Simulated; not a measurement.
**Geometry relaxation of Hf₁₀SeS₉ (part 1 of 5)**

Hf₁₀SeS₉ (slab, 20 atoms in the cell), computed with DFT PBE, scalar-relativistic, plane waves, PAW, spin-polarised.

The structure derives from a Materials Project entry. The input holds or restrains some coordinates. Forces given for the steps count only the free coordinates. It belongs to a series of runs on one base structure; here: Se in place of S, atoms relaxed.

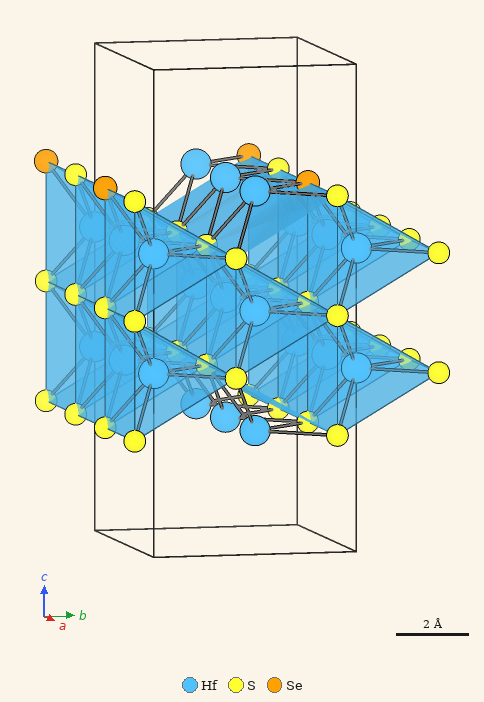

Figure 1. The structure as given in the input (polyhedral view of the cell of the calculation, with the vacuum cut short, seen slightly off an axis; polyhedra are completed across the faces of the cell). An atom can appear more than once, as a periodic image.

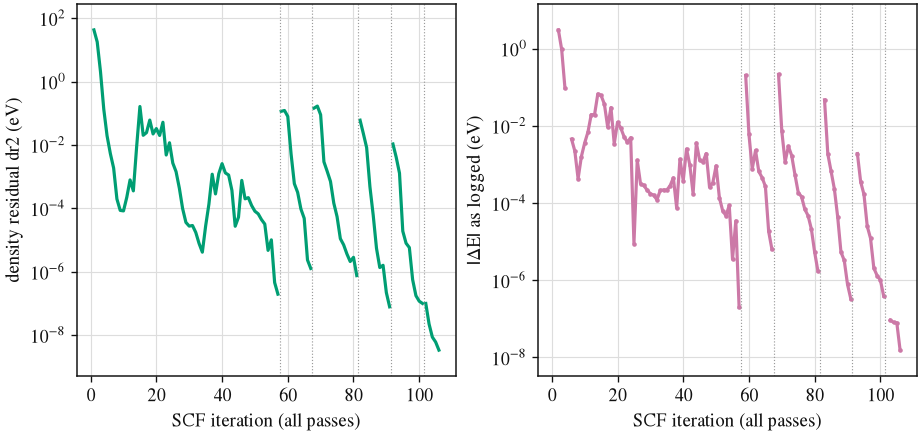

Figure 2. Convergence of the self-consistent field: density residual dr2 and size of the energy change against the SCF iteration. The dotted lines part the SCF passes of the relaxation: geometry steps, rejected trials and re-solves on a re-selected basis. The 6 passes take 5 to 57 iterations each, 106 in all.

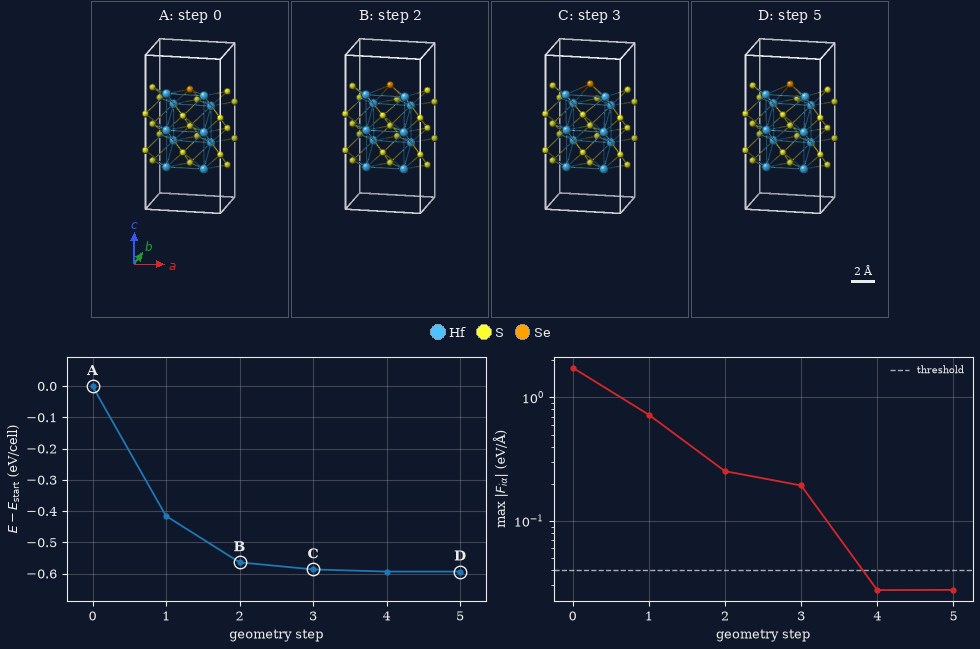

Figure 3. Frames of the restrained relaxation (ball-and-stick view of the cell of the calculation, with the vacuum cut short (origin shifted), seen slightly off an axis) above the curves, on which the letters mark them (the first geometry is step 0 here and step 1 in the log).

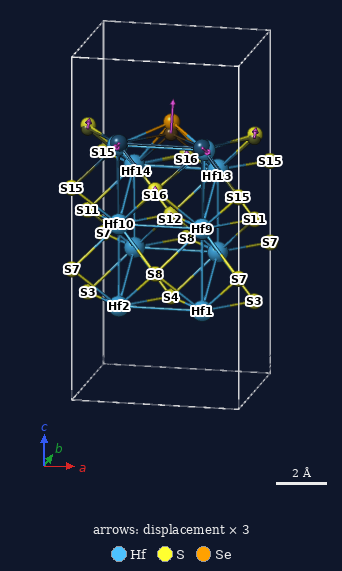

Figure 4. Start (faint) and end (solid) with the displacements as pink arrows, magnified 3 times (ball-and-stick view of the cell of the calculation, with the vacuum cut short (origin shifted), seen slightly off an axis). After 5 geometry steps the energy has fallen by 0.593 eV per cell of the calculation. Largest force component: 1.7 eV/Å at the start, 0.028 eV/Å at the end. The largest move is that of Se20, 0.47 Å. Largest moves by element: Se 0.47 Å, Hf 0.22 Å, S 0.17 Å. The cell stays as it was. Distances before and after: Hf13–Hf17 3.385 → 3.142 Å, Hf13–Se20 2.600 → 2.823 Å, Hf17–Hf18 3.429 → 3.598 Å, Hf10–Hf18 3.385 → 3.244 Å. Among the angles that change: Hf13–Se20–Hf18 135.8° → 117.0°, Hf13–Se20–Hf17 81.2° → 69.1°, Hf13–S19–Hf18 135.8° → 127.0°. (Atoms are counted from 1 in the order of the input.)

The input and output of the run follow.

Input:
```yaml
crystal:
  lattice:
    - [6.85847192, 0.0, 0.0]
    - [0.0, 5.86333146, 0.0]
    - [0.0, 0.0, 26.7703921611]
  atoms:
    - { symbol: Hf, position: [0.0, 0.5, 0.3735470119] }
    - { symbol: Hf, position: [0.5, 0.5, 0.3735470119] }
    - { symbol: S, position: [0.25, 0.83333333, 0.3735470119] }
    - { symbol: S, position: [0.75, 0.83333333, 0.3735470119] }
    - { symbol: Hf, position: [0.0, 0.0, 0.436773506] }
    - { symbol: Hf, position: [0.5, 0.0, 0.436773506] }
    - { symbol: S, position: [0.25, 0.33333333, 0.436773506] }
    - { symbol: S, position: [0.75, 0.33333333, 0.436773506] }
    - { symbol: Hf, position: [0.0, 0.5, 0.5] }
    - { symbol: Hf, position: [0.5, 0.5, 0.5] }
    - { symbol: S, position: [0.25, 0.83333333, 0.5] }
    - { symbol: S, position: [0.75, 0.83333333, 0.5] }
    - { symbol: Hf, position: [0.0, 0.0, 0.563226494] }
    - { symbol: Hf, position: [0.5, 0.0, 0.563226494] }
    - { symbol: S, position: [0.25, 0.33333333, 0.563226494] }
    - { symbol: S, position: [0.75, 0.33333333, 0.563226494] }
    - { symbol: Hf, position: [0.0, 0.5, 0.6264529881] }
    - { symbol: Hf, position: [0.5, 0.5, 0.6264529881] }
    - { symbol: S, position: [0.25, 0.83333333, 0.6264529881] }
    - { symbol: Se, position: [0.75, 0.83333333, 0.6264529881], spin: 1.0 }
basis:
  ecutwfc: 420.0
  fft_grid_basis: typed
kpoints:
  mp_grid: { grid: [4, 5, 1] }
hamiltonian:
  xc: pbe
  pseudopotentials: { kind: paw }
scf:
  occupations: { method: gaussian, width: 0.05 }
output:
  forces: true
  eigenvalues: true
  populations: true
efield:
  axis: 3
  dipole_correction: true
  ramp_width: 0.04
magnetization:
  spin_polarized: true
relax:
  adjacent_minimum: "off"
  f_tol: 0.04
  max_steps: 40
  constraints: [{ sites: [0, 1, 2, 3, 4, 5, 6, 7] }]
```

Launched with:
```bash
dft run input.yaml --threads 4 --pin off --max-ram 8847MiB --backend cpu --events-out ev --progress --plain --runs-dir out
```

The program's output:
```
Engine: dft, aarch64-unknown-linux-gnu
Pseudopotentials: kind: paw
Pseudopotential: Hf, paw, valence charge 26, recommended cutoff 420 eV (normal), Hf.paw
Pseudopotential: S, paw, valence charge 6, recommended cutoff 420 eV (normal), S.paw
Pseudopotential: Se, paw, valence charge 16, recommended cutoff 420 eV (normal), Se.paw
Functional definition: PBE
  parameter kappa = 0.804
  parameter beta = 0.06672455060314922
  exchange = pbe_x(kappa = kappa, mu = beta*pi^2/3)
  correlation = pbe_c(beta = beta)
Crystal: 20 atoms, lattice volume = 1076.531 Å³
Basis set: ecut = 420 eV, 21057 PW (Γ), exchange–correlation on 96×80×360 points (8 copies of the dense FFT grid, shifted against one another)
Bands: 199, of which v1, the nominal top of the filled ones, is band 165 counted from 1 (164 counted from 0)
Symmetry: 2 space group operations
k-points: 9 of 20 (time reversal used)
Non-local potential: Hf, projectors of the file, l = 0: 3, l = 1: 2, l = 2: 2, l = 3: 3
Non-local potential: S, projectors of the file, l = 0: 2, l = 1: 2, l = 2: 2
Non-local potential: Se, projectors of the file, l = 0: 2, l = 1: 2, l = 2: 3, l = 3: 1
PAW form: soft (Blöchl's): semilocal exchange-correlation on the pseudo side does not see the compensation charge
PAW one-centre angular grid: Hf, 590 points (default); XC on 64 Gauss nodes
PAW one-centre angular grid: S, 110 points (default); XC on 64 Gauss nodes
PAW one-centre angular grid: Se, 590 points (default); XC on 64 Gauss nodes
Initial density: superposition of atomic densities (neutral atoms: chi_scale 0, normalization atom)
Starting moments: Σ|m| = 1 μB on 1 of 20 sites
Initial wavefunctions: pseudopotential atomic-orbital guess
Functional: x = pbe(κ = 0.804, μ = 0.2195149727645171), c = pbe(β = 0.06672455060314922)
```

Run time: the PBE relaxation behind this (20 atoms in its input) took 44 min (wall time) on 4 threads of Arm Neoverse V1, with a peak memory of 5.4 GiB. The host was shared, and the program was a development build.
